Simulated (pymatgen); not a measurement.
# X-ray powder lines of Rh

Rhodium, cubic, space group Fm3̄m (No. 225); a = 3.796 Å. This is a computed pattern, not a measured one: kinematic X-ray intensities for Cu Kα radiation (1.5418 Å) from 5° to 120°, with the atoms at rest and neutral spherical atoms. Lines under 1 % of the strongest are left out.

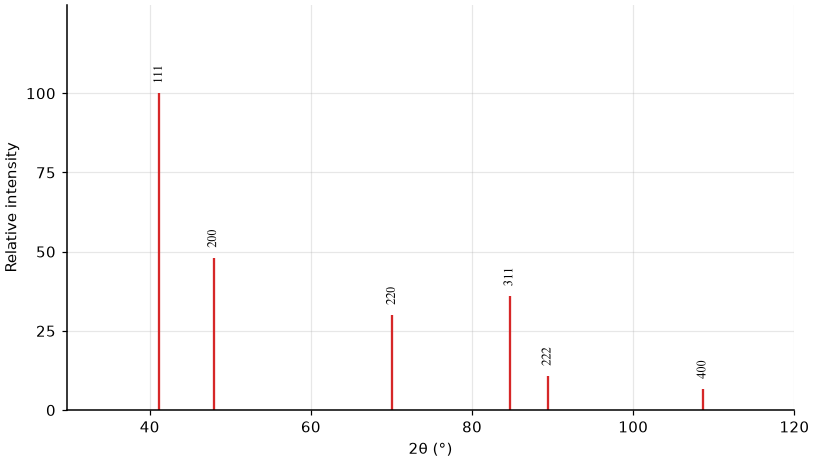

(111) dominates at 2θ = 41.19° (d = 2.191 Å). The next strongest, (200) at 47.93°, reaches 48 % of it. In a cubic cell a = d√(h² + k² + l²); (222) at 89.43° has d = 1.0957 Å and so gives a = 1.0957 × √12 = 3.796 Å. Four lines reach a fifth of the strongest: (111), (200), (220) and (311).

| 2θ (°) | d (Å) | hkl | planes | relative intensity |
| --- | --- | --- | --- | --- |
| 41.19 | 2.191 | 111 | 8 | 100 |
| 47.93 | 1.898 | 200 | 6 | 48 |
| 70.12 | 1.342 | 220 | 12 | 30 |
| 84.69 | 1.144 | 311 | 24 | 36 |
| 89.43 | 1.096 | 222 | 8 | 11 |
| 108.67 | 0.949 | 400 | 6 | 7 |

Run time: 2.7 s on 1 thread of Arm Neoverse N1, shared host (pymatgen, X-ray powder pattern, Rh).
